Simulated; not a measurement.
**Charge state −1 of H_F in BaLiF3 (Pm-3m)**

Aim: the structure, spin and electronic states of H_F in BaLiF3 (Pm-3m) with charge −1. The model is a cell of 80 host atoms with 1 F taken out and 1 H put in.

Main program and level: unnamed code; plane-wave PAW DFT, PBEsol; relaxation and single points of a defect supercell at fixed charge in a uniform background.

### Step 1. The structure

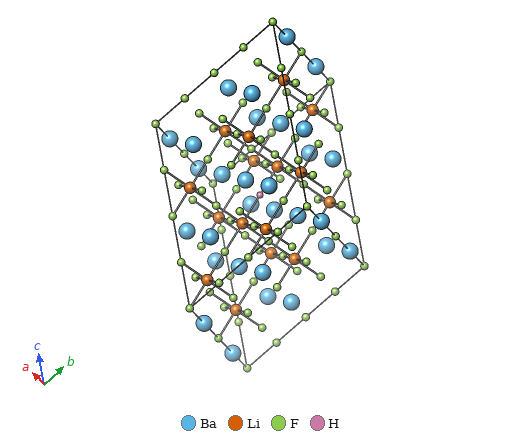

Start, viewed from a free direction; barium blue, lithium orange, fluorine green, hydrogen pink. Some periodic images of atoms are drawn too.

The cell holds 80 atoms: 16 Ba, 16 Li, 47 F and 1 H. Cell: a = 11.197 Å, b = 11.197 Å, c = 11.197 Å, α = 60.0°, β = 60.0°, γ = 60.0°. It derives from BaLiF3 (space group Pm-3m). Nearest the centre at fractional (0.500, 0.250, 0.750): H55 at 0.00 Å, Li14 at 1.98 Å, Li53 at 1.98 Å, F49 at 2.80 Å, F40 at 2.80 Å, Ba41 at 2.80 Å, F58 at 2.80 Å, Ba71 at 2.80 Å. The cell carries charge −1.

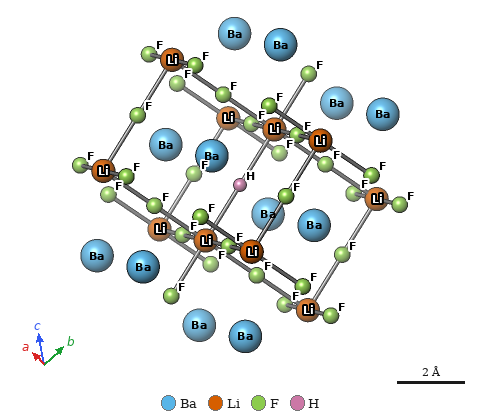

The atoms within 5 Å of the centre.

Coordinates:

```xyz
80
Lattice="0.0000 7.9172 7.9172 7.9172 0.0000 7.9172 7.9172 7.9172 0.0000" Properties=species:S:1:pos:R:3 pbc="T T T"
Ba    0.0000    0.0000    0.0000
Ba    3.9586    3.9586    3.9586
Li    1.9793    1.9793    1.9793
Li    5.9379    5.9379    5.9379
F     3.9586    1.9793    1.9793
F     0.0000    1.9793    1.9793
F     1.9793    1.9793    0.0000
F     1.9793    1.9793    3.9586
F     1.9793    0.0000    1.9793
F     1.9793    3.9586    1.9793
Ba    3.9586    3.9586    0.0000
Ba    7.9172    7.9172    3.9586
Li    5.9379    5.9379    1.9793
Li    9.8965    9.8965    5.9379
F     7.9172    5.9379    1.9793
F     3.9586    5.9379    1.9793
F     5.9379    5.9379    0.0000
F     5.9379    5.9379    3.9586
F     5.9379    3.9586    1.9793
F     5.9379    7.9172    1.9793
Ba    3.9586    0.0000    3.9586
Ba    7.9172    3.9586    7.9172
Li    5.9379    1.9793    5.9379
Li    9.8965    5.9379    9.8965
F     7.9172    1.9793    5.9379
F     3.9586    1.9793    5.9379
F     5.9379    1.9793    3.9586
F     5.9379    1.9793    7.9172
F     5.9379    0.0000    5.9379
F     5.9379    3.9586    5.9379
Ba    7.9172    3.9586    3.9586
Ba   11.8758    7.9172    7.9172
Li    9.8965    5.9379    5.9379
Li   13.8551    9.8965    9.8965
F    11.8758    5.9379    5.9379
F     7.9172    5.9379    5.9379
F     9.8965    5.9379    3.9586
F     9.8965    5.9379    7.9172
F     9.8965    3.9586    5.9379
F     9.8965    7.9172    5.9379
Ba    0.0000    3.9586    3.9586
Ba    3.9586    7.9172    7.9172
Li    1.9793    5.9379    5.9379
Li    5.9379    9.8965    9.8965
F     3.9586    5.9379    5.9379
F     0.0000    5.9379    5.9379
F     1.9793    5.9379    3.9586
F     1.9793    5.9379    7.9172
F     1.9793    3.9586    5.9379
F     1.9793    7.9172    5.9379
Ba    3.9586    7.9172    3.9586
Ba    7.9172   11.8758    7.9172
Li    5.9379    9.8965    5.9379
Li    9.8965   13.8551    9.8965
H     7.9172    9.8965    5.9379
F     3.9586    9.8965    5.9379
F     5.9379    9.8965    3.9586
F     5.9379    9.8965    7.9172
F     5.9379    7.9172    5.9379
F     5.9379   11.8758    5.9379
Ba    3.9586    3.9586    7.9172
Ba    7.9172    7.9172   11.8758
Li    5.9379    5.9379    9.8965
Li    9.8965    9.8965   13.8551
F     7.9172    5.9379    9.8965
F     3.9586    5.9379    9.8965
F     5.9379    5.9379    7.9172
F     5.9379    5.9379   11.8758
F     5.9379    3.9586    9.8965
F     5.9379    7.9172    9.8965
Ba    7.9172    7.9172    7.9172
Ba   11.8758   11.8758   11.8758
Li    9.8965    9.8965    9.8965
Li   13.8551   13.8551   13.8551
F    11.8758    9.8965    9.8965
F     7.9172    9.8965    9.8965
F     9.8965    9.8965    7.9172
F     9.8965    9.8965   11.8758
F     9.8965    7.9172    9.8965
F     9.8965   11.8758    9.8965
```

Screening for the image-charge correction: ε∞ = 2.69, ε0 = 15.66, from a response run on this crystal (DFPT, PBEsol) at that run's own cell.

The cell's shortest repeat is 11.2 Å.

Spin is on, and the cell's moment is fixed at 1 μB.

### Step 2. Relaxing the atoms, PBEsol

Each atom starts 0.05 Å or so off its site in a random direction: a symmetric start keeps its symmetry, and would miss off-centre moves and Jahn–Teller distortions. Forces are taken at one point at (¼, ¼, ¼). The cell holds 1 electron more than the neutral one, with a uniform background that keeps it neutral on the whole. The electron count is odd, so at least one spin is unpaired; this run locks the moment at 1 μB.

The input, qm1_M1.relax/input.yaml:

```yaml
crystal:
  lattice:
    - [0.0, 3.95861044, 3.95861044]
    - [3.95861044, 0.0, 3.95861044]
    - [3.95861044, 3.95861044, 0.0]
  atoms:
    - { symbol: Ba, position: [0.0, 0.0, 0.0] }
    - { symbol: Ba, position: [0.5, 0.5, 0.5] }
    - { symbol: Li, position: [0.25, 0.25, 0.25] }
    - { symbol: Li, position: [0.75, 0.75, 0.75] }
    - { symbol: F, position: [0.0, 0.5, 0.5] }
    - { symbol: F, position: [0.5, 0.0, 0.0] }
    - { symbol: F, position: [0.0, 0.0, 0.5] }
    - { symbol: F, position: [0.5, 0.5, 0.0] }
    - { symbol: F, position: [0.0, 0.5, 0.0] }
    - { symbol: F, position: [0.5, 0.0, 0.5] }
  supercell: [2, 2, 2]
  defects: [{ substitution: { at: 54, symbol: H } }]
total_charge: -1
basis:
  ecutwfc: 420
  xc_grid: 2
hamiltonian:
  xc: pbesol
kpoints:
  mp_grid: { grid: [1, 1, 1], shift: [0.25, 0.25, 0.25] }
magnetization:
  spin_polarized: true
  initial_magnetization: 1
  spin_locking: { lock_magnetization: hard }
scf:
  occupations: { method: fixed }
  max_iter: 80
output:
  forces: true
  charged_corrections: { epsilon: 2.69, static_epsilon: 15.66 }
relax:
  f_tol: 0.02
  max_steps: 80
  random_displacement: { amplitude: 0.05, seed: 3132 }
checkpoint:
  write: "../qm1_M1.relax.run"
  compress: false
  write_wavefunctions: true
  write_every: 100000
```

Started as:

```bash
$ dft run input.yaml --threads 4 --pin off --max-ram 7536MiB --backend cpu --events-out ev --progress --plain --runs-dir out
```

Numbers of over 12 decimals in the logs are rounded to 6 here.

What it wrote:

```text
[... repeated set-up lines and file paths are left out, and long positions are rounded to six places ...]
Engine: dft, aarch64-unknown-linux-gnu
Pseudopotentials: kind: paw
Pseudopotential: Ba, paw, valence charge 10, recommended cutoff 420 eV (normal), Ba.paw
Pseudopotential: Li, paw, valence charge 3, recommended cutoff 420 eV (normal), Li.paw
Pseudopotential: F, paw, valence charge 7, recommended cutoff 420 eV (normal), F.paw
Pseudopotential: H, paw, valence charge 1, recommended cutoff 420 eV (normal), H.paw
Functional definition: PBEsol
  exchange = pbesol_x
  correlation = pbesol_c
Crystal: 80 atoms, lattice volume = 992.541 Å³
Basis set: ecut = 420 eV, 19579 PW (Γ), exchange–correlation on 150×150×150 points (8 copies of the dense FFT grid, shifted against one another)
Bands: 350, of which v1, the nominal top of the filled ones, is band 270 counted from 1 (269 counted from 0)
Symmetry: 1 space group operations
k-points: 1
Non-local potential: Ba, projectors of the file, l = 0: 3, l = 1: 2, l = 2: 2, l = 3: 2
Non-local potential: Li, projectors of the file, l = 0: 3, l = 1: 2, l = 2: 1
Non-local potential: F, projectors of the file, l = 0: 2, l = 1: 2, l = 2: 1
Non-local potential: H, projectors of the file, l = 0: 2, l = 1: 1
PAW form: soft (Blöchl's): semilocal exchange-correlation on the pseudo side does not see the compensation charge
PAW frozen core: Ba, regenerated for the run's functional, and the local potential with it (the file was generated under x = pbe(κ = 0.804, μ = 0.219515), c = pbe(β = 0.066725))
PAW frozen core: F, regenerated for the run's functional, and the local potential with it (the file was generated under x = pbe(κ = 0.804, μ = 0.219515), c = pbe(β = 0.066725))
PAW one-centre angular grid: Ba, 194 points (default); XC on 64 Gauss nodes
PAW one-centre angular grid: Li, 110 points (default); XC on 64 Gauss nodes
PAW one-centre angular grid: F, 110 points (default); XC on 64 Gauss nodes
PAW one-centre angular grid: H, 110 points (default); XC on 64 Gauss nodes
Initial density: superposition of atomic densities (chi_scale 0.1, normalization cell, long waves kept (reshape's long-wave potential 0.29 eV rms))
Starting moments: Σ|m| = 1 μB on 80 of 80 sites
Initial wavefunctions: pseudopotential atomic-orbital guess
Functional: x = pbesol(κ = 0.804, μ = 0.123457), c = pbesol(β = 0.046)
SCF iter   1: F=—  HF=-134876.776948 eV  |F-HF|=—  |Δ(HF+E_count)|=         —  Δρ=7.65e-2 (↑7.65e-2 ↓7.51e-2)  dr2=2.13e2  dr2_m=2.38e-2  M=1.000 μB ∫|m|=1.022 μB  β_m=0.30  ethr=3.10e-3  ⟨swp⟩=7.0  Hψ=2532  notcnv=0  defer=154
preconditioner: auto → Resta (q_TF=auto, 2.464 Å⁻¹)  ε∞=4.3  [insulator: Δε(μ)=0.072 eV  Ē_g=14.240 eV  n_scr=258 (ndim 8)  ℏωp=25.7 eV  f_vac=0.000  ε∞_Penn≈4.3]
spin=Collinear: Resta preconditioning applied to the charge; magnetization (m = ρ↑ − ρ↓) channel mixes plain (no charge-response kernel on spin).
SCF iter   2: F=—  HF=-134829.884706 eV  |F-HF|=—  |Δ(HF+E_count)|=    4.69e1  Δρ=2.31e-2 (↑2.31e-2 ↓2.21e-2)  dr2=3.37e1  dr2_m=1.50e-2  M=1.000 μB ∫|m|=1.067 μB  β_m=0.37  ethr=3.10e-3  ⟨swp⟩=4.5  Hψ=1222  notcnv=0  defer=156
SCF iter   3: F=—  HF=-134821.873203 eV  |F-HF|=—  |Δ(HF+E_count)|=    8.01e0  Δρ=1.09e-2 (↑1.06e-2 ↓1.09e-2)  dr2=8.03e0  dr2_m=3.56e-3  M=1.000 μB ∫|m|=1.035 μB  β_m=0.68  ethr=3.10e-3  ⟨swp⟩=4.5  Hψ=1038  notcnv=0  defer=156
SCF iter   4: F=—  HF=-134819.091715 eV  |F-HF|=—  |Δ(HF+E_count)|=    2.78e0  Δρ=3.24e-3 (↑3.02e-3 ↓3.24e-3)  dr2=2.48e-1  dr2_m=9.55e-4  M=1.000 μB ∫|m|=1.115 μB  β_m=0.77  ethr=1.49e-3  ⟨swp⟩=6.0  Hψ=1266  notcnv=0  defer=157
SCF iter   5: F=—  HF=-134819.097048 eV  |F-HF|=—  |Δ(HF+E_count)|=   5.33e-3  Δρ=1.91e-3 (↑1.89e-3 ↓1.91e-3)  dr2=8.37e-2  dr2_m=1.01e-4  M=1.000 μB ∫|m|=1.119 μB  β_m=0.69  ethr=4.60e-5  ⟨swp⟩=3.5  Hψ=1207  notcnv=0  defer=157
SCF iter   6: F=—  HF=-134819.082119 eV  |F-HF|=—  |Δ(HF+E_count)|=   1.49e-2  Δρ=2.92e-4 (↑2.92e-4 ↓2.60e-4)  dr2=3.76e-3  dr2_m=1.30e-5  M=1.000 μB ∫|m|=1.123 μB  β_m=0.78  ethr=1.55e-5  ⟨swp⟩=3.0  Hψ=1201  notcnv=0  defer=157
SCF iter   7: F=—  HF=-134819.083721 eV  |F-HF|=—  |Δ(HF+E_count)|=   1.60e-3  Δρ=7.79e-5 (↑7.79e-5 ↓7.38e-5)  dr2=2.68e-4  dr2_m=1.14e-6  M=1.000 μB ∫|m|=1.126 μB  β_m=0.89  ethr=6.97e-7  ⟨swp⟩=3.5  Hψ=936  notcnv=0  defer=157
SCF iter   8: F=—  HF=-134819.083748 eV  |F-HF|=—  |Δ(HF+E_count)|=   2.73e-5  Δρ=5.54e-5 (↑5.54e-5 ↓5.47e-5)  dr2=7.49e-5  dr2_m=1.18e-7  M=1.000 μB ∫|m|=1.127 μB  β_m=0.78  ethr=4.97e-8  ⟨swp⟩=3.0  Hψ=1089  notcnv=0  defer=157
SCF iter   9: F=—  HF=-134819.083732 eV  |F-HF|=—  |Δ(HF+E_count)|=   1.62e-5  Δρ=1.72e-5 (↑1.72e-5 ↓1.62e-5)  dr2=9.13e-6  dr2_m=6.07e-8  M=1.000 μB ∫|m|=1.127 μB  β_m=0.83  ethr=1.86e-9  ⟨swp⟩=3.5  Hψ=2266  notcnv=0
SCF iter  10: F=-134819.083732 eV  HF=-134819.083732 eV  |F-HF|=1.73e-7  |Δ(HF+E_count)|=   2.85e-7  Δρ=4.11e-6 (↑4.11e-6 ↓3.47e-6)  dr2=7.45e-7  dr2_m=6.42e-9  M=1.000 μB ∫|m|=1.127 μB  ethr=1.69e-9  ⟨swp⟩=3.5  Hψ=1787  notcnv=0
SCF 1 converged in 10 iterations: F = -134819.083732 eV  dr2 = 7.45e-7
  greatest PAW one-centre occupation: 1.000 electrons in one spin orbital (limit 2), on the Li atom at site 12 (counted from 0), in its partial waves of l = 0
relax step   1: F+E_penalty+E_count = -134819.08373206 eV  Δ(F+E_penalty+E_count) = +0.000e0 eV  max|allowed force component| = 4.918e-1 eV/Å  Δτ_max = 0.0000 Å  (10 SCF iters, dr2 threshold 1.00e-5 eV, accepted)
[... the SCF cycles and remarks between the steps are left out from here to the last step ...]
relax step   2: F+E_penalty+E_count = -134818.62080399 eV  Δ(F+E_penalty+E_count) = +4.629e-1 eV  max|allowed force component| = 1.379e0 eV/Å  Δτ_max = 0.1950 Å  (9 SCF iters, dr2 threshold 1.51e-5 eV, rejected (line search))
relax step   3: F+E_penalty+E_count = -134819.52174459 eV  Δ(F+E_penalty+E_count) = -4.380e-1 eV  max|allowed force component| = 3.328e-2 eV/Å  Δτ_max = 0.0599 Å  (12 SCF iters, accepted)
relax step   4: F+E_penalty+E_count = -134819.52462723 eV  Δ(F+E_penalty+E_count) = -2.883e-3 eV  max|allowed force component| = 4.027e-2 eV/Å  Δτ_max = 0.0271 Å  (6 SCF iters, accepted)
SCF iter   1: F=—  HF=-134819.526518 eV  |F-HF|=—  |Δ(HF+E_count)|=         —  Δρ=4.25e-4 (↑4.25e-4 ↓4.09e-4)  dr2=3.36e-3  dr2_m=3.85e-6  M=1.000 μB ∫|m|=1.131 μB  β_m=0.30  ethr=1.37e-5  ⟨swp⟩=5.0  Hψ=1242  notcnv=0  defer=157
SCF iter   2: F=—  HF=-134819.526116 eV  |F-HF|=—  |Δ(HF+E_count)|=   4.02e-4  Δρ=2.98e-4 (↑2.98e-4 ↓2.88e-4)  dr2=1.70e-3  dr2_m=2.07e-6  M=1.000 μB ∫|m|=1.131 μB  β_m=0.65  ethr=6.23e-7  ⟨swp⟩=2.0  Hψ=722  notcnv=0  defer=155
SCF iter   3: F=—  HF=-134819.525746 eV  |F-HF|=—  |Δ(HF+E_count)|=   3.70e-4  Δρ=3.09e-5 (↑3.09e-5 ↓3.09e-5)  dr2=2.98e-5  dr2_m=7.52e-8  M=1.000 μB ∫|m|=1.131 μB  β_m=0.70  ethr=3.15e-7  ⟨swp⟩=2.0  Hψ=930  notcnv=0  defer=152
SCF iter   4: F=—  HF=-134819.526907 eV  |F-HF|=—  |Δ(HF+E_count)|=   1.16e-3  Δρ=1.59e-5 (↑1.59e-5 ↓1.59e-5)  dr2=7.17e-6  dr2_m=1.93e-8  M=1.000 μB ∫|m|=1.131 μB  β_m=0.70  ethr=5.53e-9  ⟨swp⟩=2.0  Hψ=1022  notcnv=0  defer=151
SCF iter   5: F=—  HF=-134819.526907 eV  |F-HF|=—  |Δ(HF+E_count)|=   5.76e-7  Δρ=3.76e-6 (↑3.76e-6 ↓3.52e-6)  dr2=4.35e-7  dr2_m=3.50e-9  M=1.000 μB ∫|m|=1.131 μB  β_m=0.85  ethr=1.33e-9  ⟨swp⟩=2.0  Hψ=991  notcnv=0  defer=151
SCF iter   6: F=-134819.526907 eV  HF=-134819.526907 eV  |F-HF|=3.46e-9  |Δ(HF+E_count)|=   1.33e-7  Δρ=1.23e-6 (↑1.23e-6 ↓1.11e-6)  dr2=4.74e-8  dr2_m=5.20e-10  M=1.000 μB ∫|m|=1.131 μB  ethr=1.86e-11  ⟨swp⟩=4.0  Hψ=2060  notcnv=0
SCF 5 converged in 6 iterations: F = -134819.526907 eV  dr2 = 4.74e-8
relax step   5: F+E_penalty+E_count = -134819.52690682 eV  Δ(F+E_penalty+E_count) = -2.280e-3 eV  max|allowed force component| = 2.304e-3 eV/Å  Δτ_max = 0.0167 Å  (6 SCF iters, accepted)
NSCF: frozen V_eff on 1 k-points
the band table was solved once a step of the walk had ended and its energy, with any forces and stress, was formed, with the checks that follow a solve (3179 applications of the Hamiltonian). They found nothing against the state; [...]
SCF converged after 6 iterations
Stability checked in part: among states of this total moment the steps that led to this state did not find it unstable. No probe was made; neither looks for a lower state of another moment (fixed_total_moment; see scf.lower_state_search)
Magnetization: 1.0000 μB (270.0000 up, 269.0000 down)
Absolute magnetization: 1.1465 μB (∫|ρ↑−ρ↓|, with the PAW one-centre terms)
Spin contamination: 0.0006 ħ² per cell (⟨S²⟩ above its minimum at these occupations)
Per-site moments (μB) at R_I (Å): [(0.017782, 1.154021), (0.017822, 1.153349), (1.4599769281839867e-6, 0.816158), [... 77 left out ...]
Free energy (F): -134819.526907 eV
Harris-Foulkes:  -134819.526907 eV  (|F-HF|=3.46e-9)
Internal energy: -134819.526907 eV  (E = F + TS)
E sigma→0 (E₀):  -134819.526907 eV
Fermi energy:    11.708874 (↑ 11.708874, ↓ 7.089281) eV
--- Per-component energies (eV) ---
  E_band       = -2280.049302
  E_kinetic    = 12836.935597
  E_local      = -30012.331362  (includes V_loc(G=0)·N_el)
  E_nonlocal   = 3874.567335
  E_hartree    = 11073.744215
  E_xc         = -6608.602158
  E_vxc        = -7253.182938  (∫ρ·V_xc dr)
  E_paw        = -91664.166319  (= ΣΔE_a)
  E_vpaw       = -3873.627654  (= ΣTr[D̂ρ^β])
  E_aug_tail   = 0.095525  (compensation charges beyond the density's cutoff)
  E_ewald      = -34324.187474
  E_core_change = 4.417734  (= ΣΔE_core)
  E_smearing   = -0.000000  (= −TS)
  E_closure    = 0.000000  (closes the sum)
  E_deformation_potential = -18.254580  (in the stress; not in F)
  Σ components = -134819.526907   (vs F -134819.526907, Δ=0.00e0)
--- Forces (eV/Å), atoms counted from 1 ---
  atom   1  Ba    -0.00022864    -0.00003111    -0.00037949
  atom   2  Ba     0.00026986     0.00055997    -0.00003297
  [... 5 atoms left out ...]
  atom   8  F     -0.00109101    -0.00024239    -0.00071784
  [... 5 atoms left out ...]
  atom  14  Li    -0.00020864     0.00070041     0.00053571
  [... 26 atoms left out ...]
  atom  41  Ba     0.00100514     0.00018043     0.00114896
  [... 7 atoms left out ...]
  atom  49  F     -0.00078591     0.00083286    -0.00016979
  [... 2 atoms left out ...]
  atom  52  Ba    -0.00032414    -0.00022307     0.00001946
  atom  53  Li    -0.00028902    -0.00026162    -0.00031871
  [... 1 atom left out ...]
  atom  55  H      0.00083206    -0.00131880    -0.00039683
  [... 2 atoms left out ...]
  atom  58  F      0.00038742    -0.00105279     0.00085908
  [... 1 atom left out ...]
  atom  60  F      0.00010785     0.00028442     0.00157389
  [... 16 atoms left out ...]
  atom  77  F      0.00038611     0.00079148     0.00061994
  [... 3 atoms left out ...]
  max |Σ_I F_I| component: 6.83e-5 eV/Å
--- Charged-cell corrections in eV (Makov–Payne, q = -1.000 e, ε = 15.660) ---
  F (periodic)     = -134819.526907  (uncorrected; the corrections below are reported, never added to it)
  E_corr1          = +0.133123  (monopole, q²α_M/2εL)
  F Makov-Payne    = -134819.393784  (F + E_corr1; no measured alignment; for a localised charge, not one spread in a band: unchecked)
  no potential alignment in this run, which stands beside a crystal: run the host's input off dft write-host-input, and read the two finished runs by dft place-levels (neither reads a slab, a wire or a sheet, whose cell leaves a vacuum)
--- Band table (eV) ---
  k-point 0 ↑: bands = ["-35.1352", "-35.1347", "-35.1343", "-35.1340", [... 342 left out ...] "16.2655", "16.3604", "16.3637", "16.3664"]
  k-point 0 ↓: bands = ["-35.1352", "-35.1347", "-35.1343", "-35.1340", [... 342 left out ...] "16.3362", "16.3951", "16.4207", "16.4270"]
--- Relaxed structure (5 steps of the walk, 4 accepted, 0 SCFs on fresh bases) ---
  F+E_penalty+E_count = -134819.52690682 eV   max|allowed force component| = 2.304e-3 eV/Å
  atoms:
    - { symbol: Ba, position: [0.000289, 2.8923529747381657e-5, -0.000265] }
    - { symbol: Ba, position: [0.250259, 0.249816, 0.250012] }
    [... 5 atoms left out ...]
    - { symbol: F, position: [0.250797, 0.249880, -0.000638] }
    [... 5 atoms left out ...]
    - { symbol: Li, position: [0.374159, 0.376019, 0.875983] }
    [... 26 atoms left out ...]
    - { symbol: Ba, position: [0.500258, 0.000104, -0.000354] }
    [... 7 atoms left out ...]
    - { symbol: F, position: [0.500332, 0.249963, -0.000704] }
    [... 2 atoms left out ...]
    - { symbol: Ba, position: [0.749974, 0.249899, 0.749919] }
    - { symbol: Li, position: [0.626353, 0.123774, 0.623804] }
    [... 1 atom left out ...]
    - { symbol: H, position: [0.500329, 0.249825, 0.749922] }
    [... 2 atoms left out ...]
    - { symbol: F, position: [0.749872, 0.249760, 0.500573] }
    [... 1 atom left out ...]
    - { symbol: F, position: [0.749619, 0.000265, 0.750055] }
    [... 16 atoms left out ...]
    - { symbol: F, position: [0.500274, 0.499364, 0.749808] }
    [... 3 atoms left out ...]
```

The job ended after 4 min (4 threads of Arm Neoverse V1, shared host; peak memory 3.7 GiB; 16 min of CPU time).

Relaxation path:

```
step  energy less that of the first step (eV)  largest force component (eV/Å)
   1                                   0.0000                          0.4918
   2                                   0.4629                          1.3795
   3                                  -0.4380                          0.0333
   4                                  -0.4409                          0.0403
   5                                  -0.4432                          0.0023
```

Relaxation step 2 was tried and not accepted.

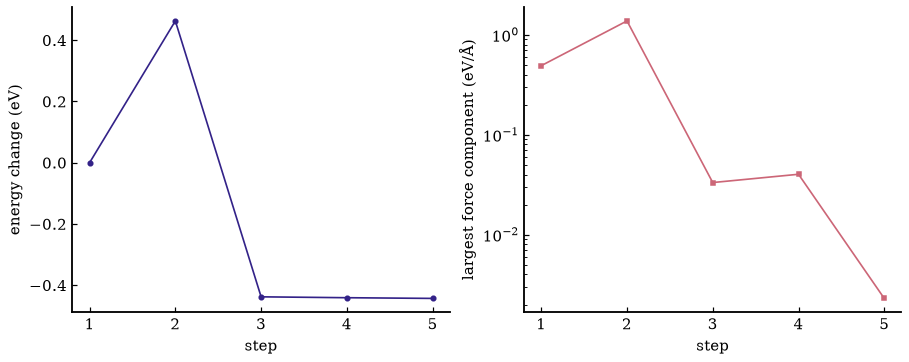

Energy and largest force along the relaxation.

The atoms that moved most (Å, from the sites as typed, ahead of the random displacement, the mean shift of all atoms taken out):

```
atom      dx      dy      dz  length
Li14   0.018   0.000   0.000   0.018
Li53  -0.017   0.000   0.000   0.017
 F59   0.005   0.004   0.001   0.007
 F58   0.004   0.002  -0.004   0.007
 F77  -0.005  -0.001  -0.004   0.006
 F60   0.004  -0.004  -0.002   0.006
 F49  -0.004  -0.004   0.001   0.006
 F57   0.004  -0.002   0.004   0.006
```

The largest force component ends at 0.0023 eV/Å, within the tolerance of 0.02 eV/Å. The energy fell by 0.44 eV, counted from the randomly displaced start.

Neighbours of H55 at the end:

```csv
atom,distance (Å)
Li53,1.996
Li14,1.997
F60,2.793
F49,2.793
F58,2.793
F77,2.793
F59,2.793
F8,2.793
F57,2.793
F40,2.794
Ba52,2.796
Ba41,2.796
Ba12,2.796
Ba71,2.798
```

(Part 1 of 2 ends here.)

[Logs are printed without paths, hosts, clocks, repeated set-up lines and the standing remarks that a program may print on its own settings, such as how far it seeks lower states.]

[Hosts, paths, dates, database ids (printed as entryN), source tags and the programs' standing remarks are cut or masked in the printed files.]

[A defect's name tells the site on which it was built; relaxed atoms can leave that site.]

[For some hosts the program warned that the k-mesh of the response run may be too coarse for force constants and the static dielectric constant; such warnings are not shown here.]
